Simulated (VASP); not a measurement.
## YF3 (Waimirite-(Y)): NMR shieldings

What are the shielding tensors of YF3 (Waimirite-(Y))? The cell has space group Pnma. The start is a cell from a database of measured crystal structures.

Method: LDA; plane waves and PAW (Y_sv, F), in the first sound run; inputs show where later runs differ, in VASP 6.6.1.

## (1) Starting point

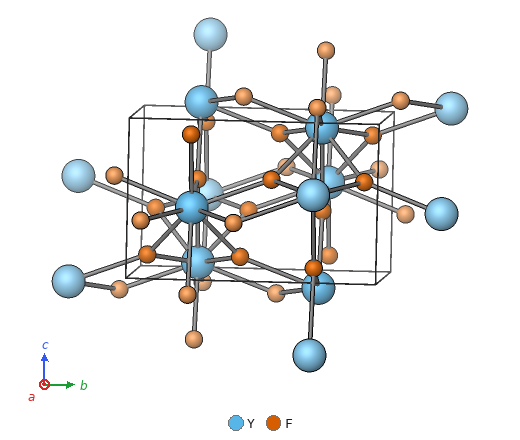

The starting structure, seen slightly off an axis (yttrium blue, fluorine orange). Some periodic images of atoms are drawn too.

Coordinates:

```xyz
16
Lattice="6.3537 0.0000 0.0000 0.0000 6.8545 0.0000 0.0000 0.0000 4.3953" Properties=species:S:1:pos:R:3 pbc="T T T"
Y     4.0200    5.1409    4.1355
Y     5.5106    1.7136    1.9379
Y     0.8431    5.1409    2.4574
Y     2.3337    1.7136    0.2598
F     1.0496    2.9865    1.6504
F     2.1272    3.8680    3.8481
F     4.2265    0.4407    0.5472
F     5.3041    6.4138    2.7449
F     5.3041    3.8680    2.7449
F     4.2265    2.9865    0.5472
F     2.1272    6.4138    3.8481
F     1.0496    0.4407    1.6504
F     3.0326    5.1409    1.7977
F     0.1442    1.7136    3.9953
F     6.2095    5.1409    0.4000
F     3.3211    1.7136    2.5976
```

## (2) Ground state

A ground-state run shows first whether the cell has a gap, which the response steps need; its size sets how fine their mesh has to be.

Input file INCAR:

```
SYSTEM = YF3
PREC = Accurate
ENCUT = 520
EDIFF = 1E-07
NELM = 100
ISMEAR = 0
SIGMA = 0.01
LREAL = .FALSE.
ALGO = Normal
GGA = CA
NBANDS = 80
LASPH = .TRUE.
LORBIT = 11
LWAVE = .FALSE.
LCHARG = .FALSE.
KPAR = 4
NCORE = 2
```

Input file POSCAR:

```
YF3
1.0
    6.3537000000      0.0000000000      0.0000000000
    0.0000000000      6.8545000000      0.0000000000
    0.0000000000      0.0000000000      4.3953000000
Y F
4 12
Direct
    0.6327000000      0.7500000000      0.9409000000
    0.8673000000      0.2500000000      0.4409000000
    0.1327000000      0.7500000000      0.5591000000
    0.3673000000      0.2500000000      0.0591000000
    0.1652000000      0.4357000000      0.3755000000
    0.3348000000      0.5643000000      0.8755000000
    0.6652000000      0.0643000000      0.1245000000
    0.8348000000      0.9357000000      0.6245000000
    0.8348000000      0.5643000000      0.6245000000
    0.6652000000      0.4357000000      0.1245000000
    0.3348000000      0.9357000000      0.8755000000
    0.1652000000      0.0643000000      0.3755000000
    0.4773000000      0.7500000000      0.4090000000
    0.0227000000      0.2500000000      0.9090000000
    0.9773000000      0.7500000000      0.0910000000
    0.5227000000      0.2500000000      0.5910000000
```

Input file KPOINTS:

```
Automatic mesh
0
Gamma
3 3 4
0 0 0
```

The projector-augmented-wave data sets are Y_sv and F (PBE family, release 64).

Command:

```console
mpirun -np 8 vasp_std
```

The program printed:

```text
[banner, memory and clock lines left out]
running    8 mpi-ranks, on    1 nodes
 distrk:  each k-point on    2 cores,    4 groups
 distr:  one band on    2 cores,    1 groups

 POSCAR found type information on POSCAR Y F
 POSCAR found :  2 types and      16 ions
|                                                                             |
|               ----> ADVICE to this user running VASP <----                  |
|                                                                             |
|     You enforced a specific xc type in the INCAR file but a different       |
|     [... a line on the potential file left out ...]
|     I HOPE YOU KNOW WHAT YOU ARE DOING!                                     |
|                                                                             |

 LDA part: xc-table for (Slater(with rela. corr.)+CA(PZ))
 , standard interpolation
 POSCAR, INCAR and KPOINTS ok, starting setup
 FFT: planning ... GRIDC
 FFT: planning ... GRID_SOFT
 FFT: planning ... GRID
 WAVECAR not read
 entering main loop
       N       E                     dE             d eps       ncg     rms          rms(c)
DAV:   2    -0.605667733272E+02   -0.10607E+04   -0.10239E+04  2264   0.425E+02
DAV:   3    -0.130719425559E+03   -0.70153E+02   -0.69856E+02  2384   0.104E+02
DAV:   4    -0.135604492711E+03   -0.48851E+01   -0.48791E+01  3200   0.179E+01
DAV:   5    -0.135666458788E+03   -0.61966E-01   -0.61954E-01  2280   0.262E+00    0.602E+01
DAV:   6    -0.124809009817E+03    0.10857E+02   -0.40518E+01  2160   0.249E+01    0.519E+01
DAV:   7    -0.124335541360E+03    0.47347E+00   -0.48802E+00  2896   0.707E+00    0.311E+01
DAV:   8    -0.124225526783E+03    0.11001E+00   -0.74343E-01  2240   0.415E+00    0.346E+00
DAV:   9    -0.124207896356E+03    0.17630E-01   -0.26485E-01  2336   0.201E+00    0.114E+00
DAV:  10    -0.124206109439E+03    0.17869E-02   -0.18633E-02  2224   0.628E-01    0.413E-01
DAV:  11    -0.124206635040E+03   -0.52560E-03   -0.38802E-03  2280   0.276E-01    0.186E-01
DAV:  12    -0.124206317530E+03    0.31751E-03   -0.98583E-04  2392   0.145E-01    0.710E-02
DAV:  13    -0.124206250279E+03    0.67251E-04   -0.48997E-04  2264   0.106E-01    0.387E-02
DAV:  14    -0.124206250484E+03   -0.20520E-06   -0.34685E-05  2648   0.276E-02    0.300E-02
DAV:  15    -0.124206249450E+03    0.10343E-05   -0.20529E-05  2208   0.178E-02    0.262E-02
DAV:  16    -0.124206248107E+03    0.13425E-05   -0.74773E-06  2328   0.134E-02    0.357E-03
DAV:  17    -0.124206248146E+03   -0.38546E-07   -0.82466E-07  2072   0.369E-03
   1 F= -.12420625E+03 E0= -.12420625E+03  d E =-.174814E-47
```

Elapsed: 22 s, on 8 MPI ranks of Intel Xeon 6975P-C (Granite Rapids), shared host; peak memory 1.9 GiB.

Lines that name or quote the potential files are left out of all logs, and their timing lines are given in words.

OUTCAR, selected parts (step 2):

```text
ion  position               nearest neighbor table
   1  0.633  0.750  0.941-   8 2.28   9 2.28  13 2.28  15 2.29   6 2.30  11 2.30  10 2.31   7 2.31
                            13 2.54   3 3.59   3 3.59   4 3.85   4 3.85   3 4.18   3 4.18   2 4.34
   2  0.867  0.250  0.441-   7 2.28  10 2.28  14 2.28  16 2.29   5 2.30  12 2.30   8 2.31   9 2.31
                            14 2.54   4 3.59   4 3.59   3 3.85   3 3.85   4 4.18   4 4.18   1 4.34
   3  0.133  0.750  0.559-   6 2.28  11 2.28  15 2.28  13 2.29   9 2.30   8 2.30   5 2.31  12 2.31
                            15 2.54   1 3.59   1 3.59   2 3.85   2 3.85   1 4.18   1 4.18   4 4.34
   4  0.367  0.250  0.059-   5 2.28  12 2.28  16 2.28  14 2.29  10 2.30   7 2.30  11 2.31   6 2.31
                            16 2.54   2 3.59   2 3.59   1 3.85   1 3.85   2 4.18   2 4.18   3 4.34
   5  0.165  0.436  0.376-   4 2.28   2 2.30   3 2.31
   6  0.335  0.564  0.876-   3 2.28   1 2.30   4 2.31
   7  0.665  0.064  0.124-   2 2.28   4 2.30   1 2.31
   8  0.835  0.936  0.624-   1 2.28   3 2.30   2 2.31
   9  0.835  0.564  0.624-   1 2.28   3 2.30   2 2.31
  10  0.665  0.436  0.124-   2 2.28   4 2.30   1 2.31
  11  0.335  0.936  0.876-   3 2.28   1 2.30   4 2.31
  12  0.165  0.064  0.376-   4 2.28   2 2.30   3 2.31
  13  0.477  0.750  0.409-   1 2.28   3 2.29   1 2.54
  14  0.023  0.250  0.909-   2 2.28   4 2.29   2 2.54
  15  0.977  0.750  0.091-   3 2.28   1 2.29   3 2.54
  16  0.523  0.250  0.591-   4 2.28   2 2.29   4 2.54

  LATTYP: Found a simple orthorhombic cell.
 ALAT       =     4.3953000000
 B/A-ratio  =     1.4455668555
 C/A-ratio  =     1.5595067458

 Subroutine GETGRP returns: Found  8 space group operations
 (whereof  2 operations were pure point group operations)

The static configuration has the point symmetry S_2 .
 The point group associated with its full space group is D_2h.

 Found     12 irreducible k-points:

   k-points           NKPTS =     12   k-points in BZ     NKDIM =     12   number of bands    NBANDS=     80

   dimension x,y,z NGX =    48 NGY =   54 NGZ =   36
   dimension x,y,z NGXF=    96 NGYF=  108 NGZF=   72

   ENCUT  =  520.0 eV  38.22 Ry    6.18 a.u.  11.81 12.74  8.17*2*pi/ulx,y,z

   NELECT =     128.0000    total number of electrons

 k-points in reciprocal lattice and weights: Automatic mesh
   0.00000000  0.00000000  0.00000000       0.028
   0.33333333  0.00000000  0.00000000       0.056
   0.00000000  0.33333333  0.00000000       0.056
   0.33333333  0.33333333  0.00000000       0.111
   0.00000000  0.00000000  0.25000000       0.056
   0.33333333  0.00000000  0.25000000       0.111
   0.00000000  0.33333333  0.25000000       0.111
   0.33333333  0.33333333  0.25000000       0.222
   0.00000000  0.00000000  0.50000000       0.028
   0.33333333  0.00000000  0.50000000       0.056
   0.00000000  0.33333333  0.50000000       0.056
   0.33333333  0.33333333  0.50000000       0.111

 average (electrostatic) potential at core
       1 -36.9529       2 -36.9529       3 -36.9529       4 -36.9529       5 -76.6096
       6 -76.6096       7 -76.6096       8 -76.6096       9 -76.6096      10 -76.6096
      11 -76.6096      12 -76.6096      13 -76.3293      14 -76.3293      15 -76.3293
      16 -76.3293

 E-fermi :  -0.6331

 k-point     1 :       0.0000    0.0000    0.0000
  band No.  band energies     occupation
    ...
     60      -1.0736      2.00000
     61      -0.8933      2.00000
     62      -0.8397      2.00000
     63      -0.8273      2.00000
     64      -0.7953      2.00000
     65       6.9184      0.00000
     66       7.3563      0.00000
     67       7.4185      0.00000
     68       7.5214      0.00000
     69       7.6867      0.00000
    ...

 k-point     2 :       0.3333    0.0000    0.0000
  band No.  band energies     occupation
    ...
     60      -0.9641      2.00000
     61      -0.9438      2.00000
     62      -0.8774      2.00000
     63      -0.8596      2.00000
     64      -0.8436      2.00000
     65       7.1540      0.00000
     66       7.3790      0.00000
     67       7.4851      0.00000
     68       7.6423      0.00000
     69       7.6960      0.00000
    ...

 k-point     3 :       0.0000    0.3333    0.0000
  band No.  band energies     occupation
    ...
     60      -1.0245      2.00000
     61      -1.0221      2.00000
     62      -1.0055      2.00000
     63      -0.9192      2.00000
     64      -0.8295      2.00000
     65       7.1351      0.00000
     66       7.2989      0.00000
     67       7.3528      0.00000
     68       7.5007      0.00000
     69       7.5546      0.00000
    ...

  Total       -8.6970474     -7.7947542     -7.7610200      0.0000000      0.0000000      0.0000000
  in kB      -72.7933003    -65.2412087    -64.9588572      0.0000000      0.0000000      0.0000000
  external PRESSURE =     -67.6644554 kB  Pullay stress =       0.0000000 kB

  energy-cutoff  :      520.00
  volume of cell :      191.42
      direct lattice vectors                 reciprocal lattice vectors
     6.353700000  0.000000000  0.000000000     0.157388608  0.000000000  0.000000000
     0.000000000  6.854500000  0.000000000     0.000000000  0.145889562  0.000000000
     0.000000000  0.000000000  4.395300000     0.000000000  0.000000000  0.227515755

 POSITION                                       TOTAL-FORCE (eV/Angst)
 -----------------------------------------------------------------------------------
      4.01999      5.14087      4.13554        -0.065717      0.000000      0.002091
      5.51056      1.71362      1.93789         0.065717      0.000000      0.002091
      0.84314      5.14087      2.45741        -0.065717      0.000000     -0.002091
      2.33371      1.71362      0.25976         0.065717      0.000000     -0.002091
      1.04963      2.98651      1.65044        -0.100743      0.053027      0.030857
      2.12722      3.86799      3.84809         0.100743     -0.053027      0.030857
      4.22648      0.44074      0.54721        -0.100743     -0.053027     -0.030857
      5.30407      6.41376      2.74486         0.100743      0.053027     -0.030857
      5.30407      3.86799      2.74486         0.100743     -0.053027     -0.030857
      4.22648      2.98651      0.54721        -0.100743      0.053027     -0.030857
      2.12722      6.41376      3.84809         0.100743      0.053027      0.030857
      1.04963      0.44074      1.65044        -0.100743     -0.053027      0.030857
      3.03262      5.14087      1.79768        -0.033749      0.000000     -0.017360
      0.14423      1.71362      3.99533         0.033749      0.000000     -0.017360
      6.20947      5.14087      0.39997        -0.033749      0.000000      0.017360
      3.32108      1.71362      2.59762         0.033749      0.000000      0.017360
 -----------------------------------------------------------------------------------
    total drift:                                0.000000      0.000000     -0.000000

  FREE ENERGIE OF THE ION-ELECTRON SYSTEM (eV)
  ---------------------------------------------------
  free  energy   TOTEN  =      -124.2062481459 eV

  energy  without entropy=     -124.2062481459  energy(sigma->0) =     -124.20624815

 total charge
# of ion       s       p       d       f       tot
--------------------------------------------------
    1        2.142   6.403   0.837   0.147   9.529
    2        2.142   6.403   0.837   0.147   9.529
    3        2.142   6.403   0.837   0.147   9.529
    4        2.142   6.403   0.837   0.147   9.529
    5        1.727   4.374   0.000   0.000   6.101
    6        1.727   4.374   0.000   0.000   6.101
    7        1.727   4.374   0.000   0.000   6.101
    8        1.727   4.374   0.000   0.000   6.101
    9        1.727   4.374   0.000   0.000   6.101
   10        1.727   4.374   0.000   0.000   6.101
   11        1.727   4.374   0.000   0.000   6.101
   12        1.727   4.374   0.000   0.000   6.101
   13        1.725   4.357   0.000   0.000   6.082
   14        1.725   4.357   0.000   0.000   6.082
   15        1.725   4.357   0.000   0.000   6.082
   16        1.725   4.357   0.000   0.000   6.082
--------------------------------------------------
tot         29.286  78.030   3.348   0.586 111.251

[... 3 further parts left out ...]
```

The gap is read on the k-mesh alone, so it is an upper bound where the band edges lie off the mesh. The PAW data sets were made with PBE, though LDA sets exist; this is a small mismatch.

A gap read on the k-mesh alone can miss the band edges.

This step gave:

```yaml
free_energy_toten: -124.2062 eV
fermi_energy: -0.6331 eV
pressure: -6.766 GPa
gap_on_the_k_mesh: 7.652 eV
least_direct_gap_on_the_k_mesh: 7.714 eV
```

The cell has a gap of 7.65 eV on this mesh and a pressure of -6.8 GPa, which holds the misfit of the given cell and coordinates with this functional, and any error of cutoff, mesh and data sets. Spin-orbit coupling is left out, which can shift or reorder these edges. Forces of up to 0.12 eV/Å remain in these settings, with PBE data sets under LDA.

(Continued in part 2 of 3.)

[Lines on the potential files, build, host, timing and source positions are cut from VASP's logs without a mark.]

[Logs are printed without paths, hosts, clocks, repeated set-up lines and the standing remarks that a program may print on its own settings, such as how far it seeks lower states.]

[Hosts, paths, dates, database ids (printed as entryN), source tags and the programs' standing remarks are cut or masked in the printed files.]
